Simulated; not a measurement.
**S_F in K2TiF6 (P-3m1), charge 0**

Wanted: the geometry of S_F at charge 0 in K2TiF6 (P-3m1), and the states that it brings. We take a cell of 54 host atoms with 1 F taken out and 1 S put in.

Calculated with an electronic-structure code; plane-wave PAW DFT, PBEsol; relaxation and single points of a defect supercell.

## (1) The structure

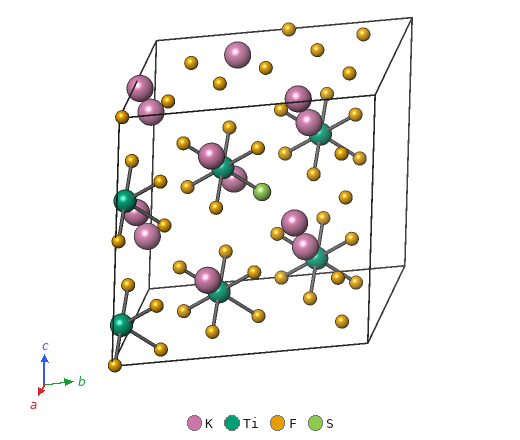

Start, viewed slightly off an axis; potassium pink, titanium teal, fluorine orange, sulfur green. Bonds to atoms that aren't drawn are left out. Some periodic images of atoms are drawn too.

The cell holds 54 atoms: 12 K, 6 Ti, 35 F and 1 S. Cell: a = 9.892 Å, b = 9.892 Å, c = 9.271 Å, α = 90.0°, β = 90.0°, γ = 120.0°. It derives from K2TiF6 (space group P-3m1). Nearest the centre at fractional (0.667, 0.490, 0.387): S15 at 0.00 Å, Ti36 at 1.87 Å, F48 at 2.60 Å, F50 at 2.60 Å, F17 at 2.69 Å, F12 at 2.69 Å, K6 at 2.81 Å, K1 at 2.88 Å.

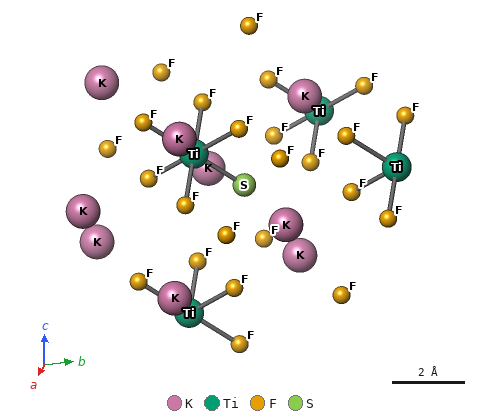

The atoms within 5 Å of the centre.

As a file:

```xyz
54
Lattice="8.5671 4.9462 0.0000 -8.5671 4.9462 0.0000 0.0000 0.0000 9.2708" Properties=species:S:1:pos:R:3 pbc="T T T"
K    -5.7114    3.2975    3.2439
K     0.0000    3.2975    3.2439
K     5.7114    3.2975    3.2439
K    -2.8557    1.6487    1.3915
K     2.8557    1.6487    1.3915
K     0.0000    6.5950    1.3915
Ti    0.0000    0.0000    0.0000
Ti   -2.8557    4.9462    0.0000
Ti    2.8557    4.9462    0.0000
F     1.3456    0.7769    3.5904
F    -1.5101    5.7231    3.5904
F     4.2013    5.7231    3.5904
F    -1.3456    0.7769    3.5904
F    -4.2013    5.7231    3.5904
S     1.5101    5.7231    3.5904
F    -2.8557    3.3924    3.5904
F     2.8557    3.3924    3.5904
F     0.0000    8.3386    3.5904
F     0.0000    1.5538    1.0450
F    -2.8557    6.5000    1.0450
F     2.8557    6.5000    1.0450
F    -4.2013    4.1693    1.0450
F     1.5101    4.1693    1.0450
F     7.2215    4.1693    1.0450
F    -7.2215    4.1693    1.0450
F    -1.5101    4.1693    1.0450
F     4.2013    4.1693    1.0450
K    -5.7114    3.2975    7.8793
K     0.0000    3.2975    7.8793
K     5.7114    3.2975    7.8793
K    -2.8557    1.6487    6.0269
K     2.8557    1.6487    6.0269
K     0.0000    6.5950    6.0269
Ti    0.0000    0.0000    4.6354
Ti   -2.8557    4.9462    4.6354
Ti    2.8557    4.9462    4.6354
F     1.3456    0.7769    8.2258
F    -1.5101    5.7231    8.2258
F     4.2013    5.7231    8.2258
F    -1.3456    0.7769    8.2258
F    -4.2013    5.7231    8.2258
F     1.5101    5.7231    8.2258
F    -2.8557    3.3924    8.2258
F     2.8557    3.3924    8.2258
F     0.0000    8.3386    8.2258
F     0.0000    1.5538    5.6804
F    -2.8557    6.5000    5.6804
F     2.8557    6.5000    5.6804
F    -4.2013    4.1693    5.6804
F     1.5101    4.1693    5.6804
F     7.2215    4.1693    5.6804
F    -7.2215    4.1693    5.6804
F    -1.5101    4.1693    5.6804
F     4.2013    4.1693    5.6804
```

The host's dielectric constants go in as inputs: (2.35, 2.35, 2.30) for the electrons alone, (9.46, 9.46, 10.69) with the ions, computed on the host (DFPT, PBEsol).

The cell's shortest repeat is 9.3 Å.

The run is spin-polarised, with the moment locked to 1 μB.

## (2) Relaxing the atoms, PBEsol

The atoms start from small random displacements, which break the site symmetry. Forces are taken at the zone centre alone. The electron count is odd, so at least one spin is unpaired; this run locks the moment at 1 μB.

q0_M1.relax/input.yaml reads:

```yaml
crystal:
  lattice:
    - [8.56710112, 4.94621814, 0.0]
    - [-8.56710112, 4.94621814, 0.0]
    - [0.0, 0.0, 4.63539753]
  atoms:
    - { symbol: K, position: [0.0, 0.66666667, 0.69981209] }
    - { symbol: K, position: [0.33333333, 0.33333333, 0.69981209] }
    - { symbol: K, position: [0.66666667, 0.0, 0.69981209] }
    - { symbol: K, position: [0.0, 0.33333333, 0.30018791] }
    - { symbol: K, position: [0.33333333, 0.0, 0.30018791] }
    - { symbol: K, position: [0.66666667, 0.66666667, 0.30018791] }
    - { symbol: Ti, position: [0.0, 0.0, 0.0] }
    - { symbol: Ti, position: [0.33333333, 0.66666667, 0.0] }
    - { symbol: Ti, position: [0.66666667, 0.33333333, 0.0] }
    - { symbol: F, position: [0.15707124, 0.0, 0.77455412] }
    - { symbol: F, position: [0.49040457, 0.66666667, 0.77455412] }
    - { symbol: F, position: [0.8237379, 0.33333333, 0.77455412] }
    - { symbol: F, position: [0.0, 0.15707124, 0.77455412] }
    - { symbol: F, position: [0.33333333, 0.8237379, 0.77455412] }
    - { symbol: F, position: [0.66666667, 0.49040457, 0.77455412] }
    - { symbol: F, position: [0.1762621, 0.50959543, 0.77455412] }
    - { symbol: F, position: [0.50959543, 0.1762621, 0.77455412] }
    - { symbol: F, position: [0.84292876, 0.84292876, 0.77455412] }
    - { symbol: F, position: [0.15707124, 0.15707124, 0.22544588] }
    - { symbol: F, position: [0.49040457, 0.8237379, 0.22544588] }
    - { symbol: F, position: [0.8237379, 0.49040457, 0.22544588] }
    - { symbol: F, position: [0.1762621, 0.66666667, 0.22544588] }
    - { symbol: F, position: [0.50959543, 0.33333333, 0.22544588] }
    - { symbol: F, position: [0.84292876, 0.0, 0.22544588] }
    - { symbol: F, position: [0.0, 0.84292876, 0.22544588] }
    - { symbol: F, position: [0.33333333, 0.50959543, 0.22544588] }
    - { symbol: F, position: [0.66666667, 0.1762621, 0.22544588] }
  supercell: [1, 1, 2]
  defects: [{ substitution: { at: 14, symbol: S } }]
basis:
  ecutwfc: 420
  xc_grid: 2
hamiltonian:
  xc: pbesol
kpoints:
  mp_grid: { grid: [1, 1, 1] }
magnetization:
  spin_polarized: true
  initial_magnetization: 1
  spin_locking: { lock_magnetization: hard }
scf:
  occupations: { method: fixed }
  max_iter: 80
output:
  forces: true
  charged_corrections: { epsilon: [2.35, 2.35, 2.3], static_epsilon: [9.46, 9.46, 10.69] }
relax:
  f_tol: 0.02
  max_steps: 80
  random_displacement: { seed: 6657 }
checkpoint:
  write: "../q0_M1.relax.run"
  compress: false
  write_wavefunctions: true
  write_every: 100000
```

Started as:

```bash
> dft run input.yaml --threads 4 --pin off --max-ram 6594MiB --backend cpu --events-out ev --progress --plain --runs-dir out
```

Numbers of over 12 decimals in the logs are rounded to 6 here.

The log of the run:

```text
[... repeated set-up lines and file paths are left out, and long positions are rounded to six places ...]
Engine: dft, aarch64-unknown-linux-gnu
Pseudopotentials: kind: paw
Pseudopotential: K, paw, valence charge 9, recommended cutoff 420 eV (normal), K.paw
Pseudopotential: Ti, paw, valence charge 12, recommended cutoff 420 eV (normal), Ti.paw
Pseudopotential: F, paw, valence charge 7, recommended cutoff 420 eV (normal), F.paw
Pseudopotential: S, paw, valence charge 6, recommended cutoff 420 eV (normal), S.paw
Functional definition: PBEsol
  exchange = pbesol_x
  correlation = pbesol_c
Crystal: 54 atoms, lattice volume = 785.695 Å³
Basis set: ecut = 420 eV, 15427 PW (Γ), exchange–correlation on 144×144×128 points (8 copies of the dense FFT grid, shifted against one another)
Bands: 270, of which v1, the nominal top of the filled ones, is band 216 counted from 1 (215 counted from 0)
Symmetry: 1 space group operations
k-points: 1
Non-local potential: K, projectors of the file, l = 0: 3, l = 1: 2, l = 2: 2
Non-local potential: Ti, projectors of the file, l = 0: 3, l = 1: 2, l = 2: 3, l = 3: 1
Non-local potential: F, projectors of the file, l = 0: 2, l = 1: 2, l = 2: 1
Non-local potential: S, projectors of the file, l = 0: 2, l = 1: 2, l = 2: 2
PAW form: soft (Blöchl's): semilocal exchange-correlation on the pseudo side does not see the compensation charge
PAW frozen core: K, regenerated for the run's functional, and the local potential with it (the file was generated under x = pbe(κ = 0.804, μ = 0.219515), c = pbe(β = 0.066725))
PAW frozen core: Ti, regenerated for the run's functional, and the local potential with it (the file was generated under x = pbe(κ = 0.804, μ = 0.219515), c = pbe(β = 0.066725))
PAW frozen core: F, regenerated for the run's functional, and the local potential with it (the file was generated under x = pbe(κ = 0.804, μ = 0.219515), c = pbe(β = 0.066725))
PAW frozen core: S, regenerated for the run's functional, and the local potential with it (the file was generated under x = pbe(κ = 0.804, μ = 0.219515), c = pbe(β = 0.066725))
PAW one-centre angular grid: K, 110 points (default); XC on 64 Gauss nodes
PAW one-centre angular grid: Ti, 590 points (default); XC on 64 Gauss nodes
PAW one-centre angular grid: F, 110 points (default); XC on 64 Gauss nodes
PAW one-centre angular grid: S, 110 points (default); XC on 64 Gauss nodes
Initial density: superposition of atomic densities (chi_scale 0.1, normalization cell, long waves kept (reshape's long-wave potential 0.39 eV rms))
Starting moments: Σ|m| = 1 μB on 54 of 54 sites
Initial wavefunctions: pseudopotential atomic-orbital guess
Functional: x = pbesol(κ = 0.804, μ = 0.123457), c = pbesol(β = 0.046)
SCF iter   1: F=—  HF=-62061.042796 eV  |F-HF|=—  |Δ(HF+E_count)|=         —  Δρ=1.04e-1 (↑1.02e-1 ↓1.04e-1)  dr2=4.88e2  dr2_m=3.54e-1  M=1.000 μB ∫|m|=1.079 μB  β_m=0.30  ethr=3.10e-3  ⟨swp⟩=4.0  Hψ=1594  notcnv=0  defer=81
preconditioner: auto → Resta (q_TF=auto, 2.468 Å⁻¹)  ε∞=4.6  [insulator: Δε(μ)=0.037 eV  Ē_g=13.211 eV  n_scr=198 (ndim 8)  ℏωp=25.1 eV  f_vac=0.000  ε∞_Penn≈4.6]
spin=Collinear: Resta preconditioning applied to the charge; magnetization (m = ρ↑ − ρ↓) channel mixes plain (no charge-response kernel on spin).
SCF iter   2: F=—  HF=-62021.989512 eV  |F-HF|=—  |Δ(HF+E_count)|=    3.91e1  Δρ=3.74e-2 (↑3.47e-2 ↓3.74e-2)  dr2=5.18e1  dr2_m=3.66e-1  M=1.000 μB ∫|m|=1.112 μB  β_m=0.28  ethr=3.10e-3  ⟨swp⟩=4.0  Hψ=1244  notcnv=0  defer=103
SCF iter   3: F=—  HF=-62012.995480 eV  |F-HF|=—  |Δ(HF+E_count)|=    8.99e0  Δρ=2.35e-2 (↑2.16e-2 ↓2.35e-2)  dr2=2.26e1  dr2_m=2.06e-1  M=1.000 μB ∫|m|=1.108 μB  β_m=0.59  ethr=3.10e-3  ⟨swp⟩=2.0  Hψ=1005  notcnv=0  defer=101
SCF iter   4: F=—  HF=-62007.587331 eV  |F-HF|=—  |Δ(HF+E_count)|=    5.41e0  Δρ=3.56e-2 (↑1.62e-2 ↓3.56e-2)  dr2=1.89e1  dr2_m=1.06e0  M=1.000 μB ∫|m|=1.134 μB  β_m=0.48  ethr=3.10e-3  ⟨swp⟩=3.0  Hψ=1041  notcnv=0  defer=91
SCF iter   5: F=—  HF=-62005.688437 eV  |F-HF|=—  |Δ(HF+E_count)|=    1.90e0  Δρ=8.42e-3 (↑8.13e-3 ↓8.42e-3)  dr2=2.37e0  dr2_m=1.09e-2  M=1.000 μB ∫|m|=1.094 μB  β_m=0.58  ethr=3.10e-3  ⟨swp⟩=2.0  Hψ=939  notcnv=0  defer=90
SCF iter   6: F=—  HF=-62005.216970 eV  |F-HF|=—  |Δ(HF+E_count)|=   4.71e-1  Δρ=4.06e-3 (↑3.32e-3 ↓4.06e-3)  dr2=4.70e-1  dr2_m=1.04e-2  M=1.000 μB ∫|m|=1.081 μB  β_m=0.58  ethr=5.50e-4  ⟨swp⟩=2.0  Hψ=1019  notcnv=0  defer=90
SCF iter   7: F=—  HF=-62005.127674 eV  |F-HF|=—  |Δ(HF+E_count)|=   8.93e-2  Δρ=1.97e-3 (↑1.49e-3 ↓1.97e-3)  dr2=8.34e-2  dr2_m=3.45e-3  M=1.000 μB ∫|m|=1.086 μB  β_m=0.63  ethr=1.09e-4  ⟨swp⟩=2.5  Hψ=808  notcnv=0  defer=105
SCF iter   8: F=—  HF=-62005.129591 eV  |F-HF|=—  |Δ(HF+E_count)|=   1.92e-3  Δρ=1.30e-3 (↑7.61e-4 ↓1.30e-3)  dr2=2.86e-2  dr2_m=1.66e-3  M=1.000 μB ∫|m|=1.085 μB  β_m=0.63  ethr=1.94e-5  ⟨swp⟩=2.5  Hψ=871  notcnv=0  defer=104
SCF iter   9: F=—  HF=-62005.130569 eV  |F-HF|=—  |Δ(HF+E_count)|=   9.79e-4  Δρ=7.72e-4 (↑3.66e-4 ↓7.72e-4)  dr2=8.00e-3  dr2_m=6.01e-4  M=1.000 μB ∫|m|=1.084 μB  β_m=0.58  ethr=6.64e-6  ⟨swp⟩=2.5  Hψ=857  notcnv=0  defer=105
SCF iter  10: F=—  HF=-62005.130954 eV  |F-HF|=—  |Δ(HF+E_count)|=   3.85e-4  Δρ=4.40e-4 (↑2.06e-4 ↓4.40e-4)  dr2=2.82e-3  dr2_m=2.37e-4  M=1.000 μB ∫|m|=1.083 μB  β_m=0.58  ethr=1.86e-6  ⟨swp⟩=2.0  Hψ=803  notcnv=0  defer=102
SCF iter  11: F=—  HF=-62005.131015 eV  |F-HF|=—  |Δ(HF+E_count)|=   6.10e-5  Δρ=1.07e-4 (↑7.38e-5 ↓1.07e-4)  dr2=3.87e-4  dr2_m=1.10e-5  M=1.000 μB ∫|m|=1.083 μB  β_m=0.62  ethr=6.54e-7  ⟨swp⟩=2.0  Hψ=843  notcnv=0  defer=97
SCF iter  12: F=—  HF=-62005.131033 eV  |F-HF|=—  |Δ(HF+E_count)|=   1.83e-5  Δρ=6.55e-5 (↑5.23e-5 ↓6.55e-5)  dr2=1.09e-4  dr2_m=1.75e-6  M=1.000 μB ∫|m|=1.083 μB  β_m=0.60  ethr=8.99e-8  ⟨swp⟩=2.5  Hψ=810  notcnv=0  defer=93
SCF iter  13: F=—  HF=-62005.131028 eV  |F-HF|=—  |Δ(HF+E_count)|=   5.64e-6  Δρ=2.60e-5 (↑2.09e-5 ↓2.60e-5)  dr2=1.93e-5  dr2_m=4.57e-7  M=1.000 μB ∫|m|=1.084 μB  β_m=0.71  ethr=2.54e-8  ⟨swp⟩=2.0  Hψ=833  notcnv=0  defer=98
SCF iter  14: F=—  HF=-62005.131032 eV  |F-HF|=—  |Δ(HF+E_count)|=   4.48e-6  Δρ=1.34e-5 (↑8.52e-6 ↓1.34e-5)  dr2=3.83e-6  dr2_m=1.82e-7  M=1.000 μB ∫|m|=1.084 μB  β_m=0.72  ethr=2.32e-9  ⟨swp⟩=4.0  Hψ=1402  notcnv=0
SCF iter  15: F=-62005.131032 eV  HF=-62005.131032 eV  |F-HF|=6.06e-7  |Δ(HF+E_count)|=   3.65e-7  Δρ=7.17e-6 (↑5.43e-6 ↓7.17e-6)  dr2=1.19e-6  dr2_m=4.52e-8  M=1.000 μB ∫|m|=1.084 μB  ethr=8.89e-10  ⟨swp⟩=3.0  Hψ=1400  notcnv=0
SCF 1 converged in 15 iterations: F = -62005.131032 eV  dr2 = 1.19e-6
[...]
relax step   7: F+E_penalty+E_count = -62009.20699647 eV  Δ(F+E_penalty+E_count) = -8.417e-3 eV  max|allowed force component| = 3.717e-2 eV/Å  Δτ_max = 0.0584 Å  (11 SCF iters, accepted)
relax step   8: F+E_penalty+E_count = -62009.21520968 eV  Δ(F+E_penalty+E_count) = -8.213e-3 eV  max|allowed force component| = 5.887e-2 eV/Å  Δτ_max = 0.1000 Å  (12 SCF iters, accepted)
relax step   9: F+E_penalty+E_count = -62009.21840092 eV  Δ(F+E_penalty+E_count) = -3.191e-3 eV  max|allowed force component| = 4.378e-2 eV/Å  Δτ_max = 0.0296 Å  (9 SCF iters, accepted)
relax step  10: F+E_penalty+E_count = -62009.21884681 eV  Δ(F+E_penalty+E_count) = -4.459e-4 eV  max|allowed force component| = 3.190e-2 eV/Å  Δτ_max = 0.0367 Å  (8 SCF iters, dr2 threshold 1.06e-6 eV, accepted)
relax step  11: F+E_penalty+E_count = -62009.21865319 eV  Δ(F+E_penalty+E_count) = +1.936e-4 eV  max|allowed force component| = 4.715e-2 eV/Å  Δτ_max = 0.0373 Å  (9 SCF iters, dr2 threshold 5.40e-7 eV, rejected (line search))
relax step  12: F+E_penalty+E_count = -62009.21884702 eV  Δ(F+E_penalty+E_count) = -2.143e-7 eV  max|allowed force component| = 3.188e-2 eV/Å  Δτ_max = 0.0000 Å  (11 SCF iters, accepted)
relax step  13: F+E_penalty+E_count = -62009.21865388 eV  Δ(F+E_penalty+E_count) = +1.931e-4 eV  max|allowed force component| = 4.713e-2 eV/Å  Δτ_max = 0.0374 Å  (9 SCF iters, dr2 threshold 5.40e-7 eV, rejected (line search))
SCF iter   1: F=—  HF=-62009.223781 eV  |F-HF|=—  |Δ(HF+E_count)|=         —  Δρ=1.01e-3 (↑8.94e-4 ↓1.01e-3)  dr2=1.53e-2  dr2_m=4.83e-4  M=1.000 μB ∫|m|=1.096 μB  β_m=0.30  ethr=3.75e-5  ⟨swp⟩=5.0  Hψ=1091  notcnv=0  defer=99
SCF iter   2: F=—  HF=-62009.221358 eV  |F-HF|=—  |Δ(HF+E_count)|=   2.42e-3  Δρ=6.94e-4 (↑5.98e-4 ↓6.94e-4)  dr2=6.75e-3  dr2_m=2.87e-4  M=1.000 μB ∫|m|=1.096 μB  β_m=0.59  ethr=3.54e-6  ⟨swp⟩=2.0  Hψ=686  notcnv=0  defer=97
SCF iter   3: F=—  HF=-62009.219858 eV  |F-HF|=—  |Δ(HF+E_count)|=   1.50e-3  Δρ=1.72e-4 (↑1.15e-4 ↓1.72e-4)  dr2=4.45e-4  dr2_m=3.80e-5  M=1.000 μB ∫|m|=1.096 μB  β_m=0.60  ethr=1.57e-6  ⟨swp⟩=2.0  Hψ=794  notcnv=0  defer=88
SCF iter   4: F=—  HF=-62009.219867 eV  |F-HF|=—  |Δ(HF+E_count)|=   8.42e-6  Δρ=7.98e-5 (↑5.35e-5 ↓7.98e-5)  dr2=9.36e-5  dr2_m=1.17e-5  M=1.000 μB ∫|m|=1.096 μB  β_m=0.71  ethr=1.03e-7  ⟨swp⟩=2.0  Hψ=878  notcnv=0  defer=87
SCF iter   5: F=—  HF=-62009.220241 eV  |F-HF|=—  |Δ(HF+E_count)|=   3.74e-4  Δρ=4.16e-5 (↑3.35e-5 ↓4.16e-5)  dr2=3.53e-5  dr2_m=1.83e-6  M=1.000 μB ∫|m|=1.096 μB  β_m=0.68  ethr=2.17e-8  ⟨swp⟩=2.5  Hψ=879  notcnv=0  defer=84
SCF iter   6: F=—  HF=-62009.220239 eV  |F-HF|=—  |Δ(HF+E_count)|=   1.53e-6  Δρ=2.02e-5 (↑1.65e-5 ↓2.02e-5)  dr2=7.95e-6  dr2_m=3.70e-7  M=1.000 μB ∫|m|=1.096 μB  β_m=0.69  ethr=8.20e-9  ⟨swp⟩=2.0  Hψ=877  notcnv=0  defer=84
SCF iter   7: F=—  HF=-62009.220239 eV  |F-HF|=—  |Δ(HF+E_count)|=   6.11e-8  Δρ=5.92e-6 (↑5.36e-6 ↓5.92e-6)  dr2=7.78e-7  dr2_m=1.98e-8  M=1.000 μB ∫|m|=1.096 μB  β_m=0.70  ethr=1.85e-9  ⟨swp⟩=2.5  Hψ=878  notcnv=0  defer=84
SCF iter   8: F=—  HF=-62009.220239 eV  |F-HF|=—  |Δ(HF+E_count)|=   2.33e-8  Δρ=1.95e-6 (↑1.94e-6 ↓1.95e-6)  dr2=1.24e-7  dr2_m=1.11e-9  M=1.000 μB ∫|m|=1.096 μB  β_m=0.74  ethr=1.80e-10  ⟨swp⟩=2.0  Hψ=877  notcnv=0  defer=84
SCF iter   9: F=-62009.220239 eV  HF=-62009.220239 eV  |F-HF|=8.97e-9  |Δ(HF+E_count)|=   2.29e-8  Δρ=1.10e-6 (↑9.41e-7 ↓1.10e-6)  dr2=2.88e-8  dr2_m=5.85e-10  M=1.000 μB ∫|m|=1.096 μB  ethr=2.32e-11  ⟨swp⟩=3.0  Hψ=1408  notcnv=0
SCF 14 converged in 9 iterations: F = -62009.220239 eV  dr2 = 2.88e-8
relax step  14: F+E_penalty+E_count = -62009.22023922 eV  Δ(F+E_penalty+E_count) = -1.392e-3 eV  max|allowed force component| = 1.377e-2 eV/Å  Δτ_max = 0.0187 Å  (9 SCF iters, accepted)
NSCF: frozen V_eff on 1 k-points
the band table was solved once a step of the walk had ended and its energy, with any forces and stress, was formed, with the checks that follow a solve (2252 applications of the Hamiltonian). They found nothing against the state; [...]
SCF converged after 9 iterations
Stability checked in part: among states of this total moment the steps that led to this state did not find it unstable. No probe was made; neither looks for a lower state of another moment (fixed_total_moment; see scf.lower_state_search)
Magnetization: 1.0000 μB (216.0000 up, 215.0000 down)
Absolute magnetization: 1.0957 μB (∫|ρ↑−ρ↓|, with the PAW one-centre terms)
Spin contamination: 0.0042 ħ² per cell (⟨S²⟩ above its minimum at these occupations)
Per-site moments (μB) at R_I (Å): [(0.000912503, 1.106861), (0.00126877, 1.115184), (5.0578128120532395e-5, 1.128172), [... 51 left out ...]
Free energy (F): -62009.220239 eV
Harris-Foulkes:  -62009.220239 eV  (|F-HF|=8.97e-9)
Internal energy: -62009.220239 eV  (E = F + TS)
E sigma→0 (E₀):  -62009.220239 eV
Fermi energy:    4.354389 (↑ 4.044915, ↓ 4.354389) eV
--- Per-component energies (eV) ---
  E_band       = -3919.959766
  E_kinetic    = 12001.876169
  E_local      = -36015.071556  (includes V_loc(G=0)·N_el)
  E_nonlocal   = 2787.030338
  E_hartree    = 13648.597999
  E_xc         = -5041.301522
  E_vxc        = -6343.961840  (∫ρ·V_xc dr)
  E_paw        = -22614.757467  (= ΣΔE_a)
  E_vpaw       = -3647.100466  (= ΣTr[D̂ρ^β])
  E_aug_tail   = 0.070824  (compensation charges beyond the density's cutoff)
  E_ewald      = -26779.343393
  E_core_change = 3.678369  (= ΣΔE_core)
  E_smearing   = -0.000000  (= −TS)
  E_closure    = -0.000000  (closes the sum)
  Σ components = -62009.220239   (vs F -62009.220239, Δ=0.00e0)
--- Forces (eV/Å), atoms counted from 1 ---
  atom   1  K     -0.00144315     0.00371283     0.00004100
  atom   2  K      0.00453799    -0.00108886     0.00068709
  [... 3 atoms left out ...]
  atom   6  K      0.00147917    -0.00062576    -0.00557029
  [... 5 atoms left out ...]
  atom  12  F     -0.00312106     0.00457003    -0.00260362
  [... 2 atoms left out ...]
  atom  15  S     -0.00254061    -0.00816167     0.01377240
  [... 1 atom left out ...]
  atom  17  F     -0.00393106    -0.00031942     0.00307216
  [... 3 atoms left out ...]
  atom  21  F      0.00315812     0.00138761     0.00366567
  [... 14 atoms left out ...]
  atom  36  Ti    -0.00871398    -0.00293123     0.00773514
  [... 11 atoms left out ...]
  atom  48  F      0.01114916     0.00137581     0.00571409
  [... 1 atom left out ...]
  atom  50  F     -0.00178928     0.00138763    -0.00896142
  [... 4 atoms left out ...]
  max |Σ_I F_I| component: 4.70e-5 eV/Å
--- Band table (eV) ---
  k-point 0 ↑: bands = ["-53.1831", "-53.1746", "-53.1265", "-53.0738", [... 262 left out ...] "13.1348", "13.1755", "13.2008", "13.3298"]
  k-point 0 ↓: bands = ["-53.1831", "-53.1745", "-53.1228", "-53.0722", [... 262 left out ...] "13.1497", "13.1889", "13.2064", "13.3373"]
--- Relaxed structure (14 steps of the walk, 11 accepted, 0 SCFs on fresh bases) ---
  F+E_penalty+E_count = -62009.22023922 eV   max|allowed force component| = 1.377e-2 eV/Å
  atoms:
    - { symbol: K, position: [0.016507, 0.675821, 0.343425] }
    - { symbol: K, position: [0.311798, 0.325747, 0.349717] }
    [... 3 atoms left out ...]
    - { symbol: K, position: [0.665766, 0.689246, 0.115788] }
    [... 5 atoms left out ...]
    - { symbol: F, position: [0.825659, 0.312585, 0.415158] }
    [... 2 atoms left out ...]
    - { symbol: S, position: [0.663616, 0.503316, 0.362563] }
    [... 1 atom left out ...]
    - { symbol: F, position: [0.511600, 0.167215, 0.395927] }
    [... 3 atoms left out ...]
    - { symbol: F, position: [0.839711, 0.489326, 0.103552] }
    [... 14 atoms left out ...]
    - { symbol: Ti, position: [0.663572, 0.316611, 0.518995] }
    [... 11 atoms left out ...]
    - { symbol: F, position: [0.813674, 0.486107, 0.624231] }
    [... 1 atom left out ...]
    - { symbol: F, position: [0.504756, 0.311220, 0.633225] }
    [... 4 atoms left out ...]
```

Elapsed: 2.2 min, on 4 threads of Arm Neoverse V2, shared host; peak memory 1.6 GiB.

[end of part 1 of 2]

[Logs are printed without paths, hosts, clocks, repeated set-up lines and the standing remarks that a program may print on its own settings, such as how far it seeks lower states.]

[Hosts, paths, dates, database ids (printed as entryN), source tags and the programs' standing remarks are cut or masked in the printed files.]

[A defect's name tells the site on which it was built; relaxed atoms can leave that site.]

[For some hosts the program warned that the k-mesh of the response run may be too coarse for force constants and the static dielectric constant; such warnings are not shown here.]
